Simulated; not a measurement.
# Tuning the hybrid under G0W0: FeS2 (Marcasite), part 2 of 2

Aim: G0W0 for FeS2 (Marcasite) as the exact-exchange fraction of the start is raised.

G0W0 on a series of starts, plane waves, PAW. Known limits of the many-body steps: not at the basis limit; no spin polarisation; d states lean on the start; coarse k mesh.

So far. Step 6 (Start PBE with 40 % exact exchange): Against the run with 4×4×4 mesh, 336 empty bands, screening to 150 eV on PBE with 30 % exact exchange, the gap moves by +0.40 eV, while the start moved by +0.85 eV.

The database entry behind the starting cell differs from later determinations by our own check (an axis about 0.6 % short against later determinations), so it need not match the best structure at ambient conditions.

In doubt: one-shot GW on d or f shells is unsure, so the values of those runs are not to be relied on; masses and optical values from hybrid runs of this build are listed as unsure, which bears on the screening that GW takes from such a start.

## 7. Start PBE with 75 % exact exchange

This step: G0W0 on PBE (exact-exchange fraction 0.75), plane waves, PAW.

input.yaml

```yaml
crystal:
  lattice:
    - [4.44, 0.0, 0.0]
    - [0.0, 5.39, 0.0]
    - [0.0, 0.0, 3.37]
  atoms:
    - { symbol: Fe, position: [0.0, 0.0, 0.0] }
    - { symbol: Fe, position: [0.5, 0.5, 0.5] }
    - { symbol: S, position: [0.203, 0.375, 0.0] }
    - { symbol: S, position: [0.297, 0.875, 0.5] }
    - { symbol: S, position: [0.797, 0.625, 0.0] }
    - { symbol: S, position: [0.703, 0.125, 0.5] }
kpoints:
  mp_grid: { grid: [4, 4, 4] }
hamiltonian:
  xc: { exchange: pbe, correlation: pbe, exx: { coeff: 0.75 } }
scf:
  occupations: { method: fixed }
gw:
  n_empty_bands: 336
  ecut_chi: 150.0
  qp_bands: [v2, c2]
  qp_kpoints: band_edges
  screening: { model: contour_deformation }
```

Launch:

```
> dft run input.yaml --threads 2 --pin off --max-ram 92160MiB --backend cuda --events-out ev --progress --plain --runs-dir out --devices 1 --max-vram 13GiB  # rebuilt from the run's record
```

Numbers of over 12 decimals in the logs are rounded to 6 here.

Output:

```text
GPUs: using 1 of 1 available (devices: 1).
[...]
GPU FFT provider: cuFFT
GPU libraries: cuBLAS 13.8.2, cuFFT 12.4.0, cuSOLVER 12.3.4
Crystal: 6 atoms, lattice volume = 80.649 Å³
Basis set: ecut = 420 eV, 1587 PW (Γ)
Bands: 34, of which v1, the nominal top of the filled ones, is band 28 counted from 1 (27 counted from 0)
Symmetry: 8 space group operations
[...]
k-points: 27 of 64
[...]
1    29     16.0742   -12.0578    -3.3138   -14.4018  0.8655    15.1069    15.1043  root
     1    30     17.3742   -12.7101    -3.7570   -15.2048  0.8593    16.1168    16.1119  root
[...]
26    27      7.0142   -21.6876     1.9405   -21.9257  0.8558     9.1776     9.1928  root
    26    28      7.0142   -21.6876     1.9405   -21.9257  0.8558     9.1776     9.1928  root
    26    29     16.6643   -11.1269    -3.5851   -13.5436  0.8662    15.4997    15.4958  root
    26    30     16.6643   -11.1269    -3.5851   -13.5436  0.8662    15.4997    15.4958  root
[key lines of the parts left out:]
Free energy (F): -12575.853261 eV
Fermi energy:    8.753857 eV
```

Run time: 71 s. Hardware: 1 × NVIDIA H100 80GB HBM3 (shared by 6 runs) with 2 threads of AMD EPYC 7R13 (Zen 3), shared host; peak memory 2.2 GiB.

Numbers from this step:

| Quantity | Value |
| --- | --- |
| bands summed | 364 |
| RPA ε∞ on this mesh (eigenvalues) | 3.591, 4.009, 4.320 |
| plane waves in the screening matrix | 345 |
| G0W0 gap on the mesh | 4.055 eV |
| k of the valence top | -0.5, 0, 0 |
| k of the conduction bottom | 0, 0.25, 0 |
| starting gap on the mesh | 7.218 eV |
| least direct G0W0 gap on the computed points | 4.671 eV |

Against the run with 4×4×4 mesh, 336 empty bands, screening to 150 eV on PBE with 40 % exact exchange, the gap moves by +1.67 eV, while the start moved by +2.95 eV.

## 8. Start Hartree-Fock

This step: G0W0 on Hartree-Fock, plane waves, PAW.

Changes to input.yaml since step 7:

```diff
@@ -15,3 +15,3 @@
 hamiltonian:
-  xc: { exchange: pbe, correlation: pbe, exx: { coeff: 0.75 } }
+  xc: hf
 scf:
```

Output:

```text
GPUs: using 1 of 1 available (devices: 1).
[...]
GPU FFT provider: cuFFT
GPU libraries: cuBLAS 13.8.2, cuFFT 12.4.0, cuSOLVER 12.3.4
Crystal: 6 atoms, lattice volume = 80.649 Å³
Basis set: ecut = 420 eV, 1587 PW (Γ)
Bands: 34, of which v1, the nominal top of the filled ones, is band 28 counted from 1 (27 counted from 0)
Symmetry: 8 space group operations
[...]
k-points: 27 of 64
[...]
1    29     18.5752   -10.9209    -3.0376   -10.9362  0.8871    15.5703    15.5528  root
     1    30     20.0637   -11.5588    -3.3415   -11.5712  0.8823    16.7583    16.7345  root
[...]
26    27      7.2712   -20.7036     1.7367   -20.6892  0.8794     8.9862     8.9934  root
    26    28      7.2712   -20.7036     1.7367   -20.6892  0.8794     8.9862     8.9934  root
    26    29     19.2960   -10.5390    -3.2398   -10.5557  0.8866    16.0938    16.0729  root
    26    30     19.2960   -10.5390    -3.2398   -10.5557  0.8866    16.0938    16.0729  root
[key lines of the parts left out:]
Free energy (F): -12443.305319 eV
Fermi energy:    8.944517 eV
```

Wall time 81 s (1 × NVIDIA H100 80GB HBM3 (shared by 6 runs) with 2 threads); peak memory 2.1 GiB; 93 s of CPU time.

Numbers from this step:

```
bands summed                                 : 364
RPA ε∞ on this mesh (eigenvalues)            : 2.950, 3.267, 3.513
plane waves in the screening matrix          : 345
G0W0 gap on the mesh                         : 4.790 eV
k of the valence top                         : -0.5, 0, 0
k of the conduction bottom                   : 0, 0.25, 0
starting gap on the mesh                     : 9.591 eV
least direct G0W0 gap on the computed points : 5.293 eV
```

Against the run with 4×4×4 mesh, 336 empty bands, screening to 150 eV on PBE with 75 % exact exchange, the gap moves by +0.73 eV, while the start moved by +2.37 eV.

## 9. The series

All with 4×4×4 mesh, 336 empty bands, screening to 150 eV. The hybrids mix exact exchange into PBE; the row at zero is PBE, and that at one is Hartree-Fock, without correlation. Times are wall times on 1 × NVIDIA H100 80GB HBM3 (shared by 6 runs) with 2 threads of AMD EPYC 7R13 (Zen 3), shared host, good to a factor of about two.

```
exact-exchange fraction  starting gap (eV)  G0W0 gap (eV)  shift (eV)  mean RPA ε∞  time
                      0               0.90           0.74       −0.17        19.74  34 s
                    0.1               1.84           1.15       −0.69        12.71  87 s
                    0.2               2.60           1.62       −0.98         9.25  73 s
                    0.3               3.42           1.98       −1.44         7.25  73 s
                    0.4               4.27           2.38       −1.89         6.00  65 s
                   0.75               7.22           4.06       −3.16         3.97  71 s
                      1               9.59           4.79       −4.80         3.24  81 s
```

How the two edges are built up, in eV (the quasiparticle level is the starting level plus Σx plus Σc less Vxc):

```
         run               edge  start      Σx     Σc     Vxc     Z     QP
         PBE        valence top  12.67  -33.02   5.24  -28.29  0.66  13.18
         PBE  conduction bottom  13.86  -11.92  -3.74  -15.71  0.75  13.92
Hartree-Fock        valence top   8.84  -21.47   1.80  -21.44  0.88  10.61
Hartree-Fock  conduction bottom  18.54  -10.00  -3.16  -10.02  0.89  15.40
```

For a hybrid start, Vxc holds its share of exact exchange. Where G0W0 reorders the edges (PBE and Hartree-Fock), the two states listed lie further apart at the start than the starting gap.

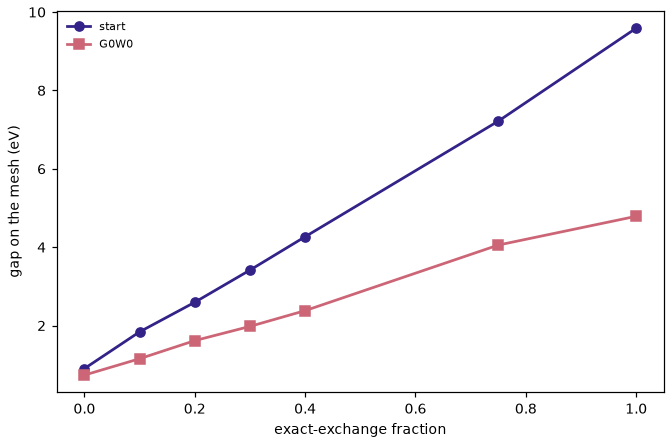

Starting and G0W0 gaps against the exact-exchange fraction.

## 10. Results

- PBE: start 0.90 eV, G0W0 0.74 eV
- PBE with 10 % exact exchange: start 1.84 eV, G0W0 1.15 eV
- PBE with 20 % exact exchange: start 2.60 eV, G0W0 1.62 eV
- PBE with 30 % exact exchange: start 3.42 eV, G0W0 1.98 eV
- PBE with 40 % exact exchange: start 4.27 eV, G0W0 2.38 eV
- PBE with 75 % exact exchange: start 7.22 eV, G0W0 4.06 eV
- Hartree-Fock: start 9.59 eV, G0W0 4.79 eV
- known limits: not at the basis limit; no spin polarisation; d states lean on the start; coarse k mesh

From 0 to 1 the starting gap changes by +8.69 eV and the G0W0 gap by +4.05 eV, while the mean ε∞ goes from 19.74 to 3.24. Between PBE with 40 % exact exchange and PBE with 75 % exact exchange the G0W0 valence edge passes to a state of another character (Σx -33.7 against -22.1 eV), so the series joins unlike states. Near the crossing the other state may lie outside the window of levels solved, and the gap is then an upper bound. Bands and cutoff are finite, so the gap is not at the basis limit. The miss can reach some tenths of an eV and take either sign; the mesh is an error of its own. The 4×4×4 mesh is coarse for this cell (its supercell is 13 Å along the shortest edge). The RPA ε∞ on it, from the PBE start, is 18.35, 19.88 and 21.00; such meshes misread the long-range screening, most where the gap is narrow. The program warns that the mesh is coarse for exact exchange, which bears on the hybrid start's gap. The runs have no spin polarisation. For a closed low-spin shell that is the natural state; where a d or f shell is open it is a constraint, and the gap is then not the crystal's own. With d states at the gap, one-shot GW leans hard on its start.

[Paths, hosts, dates, memory and timing lines, banners, echoed tables and standing remarks are left out of the program output.]

[Logs are printed without paths, hosts, clocks, repeated set-up lines and the standing remarks that a program may print on its own settings, such as how far it seeks lower states.]

[Runs of the session that timed out or met a known fault of the program may be left out.]

[Cells called generated may have been cut or substituted from an entry of the Crystallography Open Database or the Materials Project.]

[Hosts, paths, dates, database ids (printed as entryN), source tags and the programs' standing remarks are cut or masked in the printed files.]
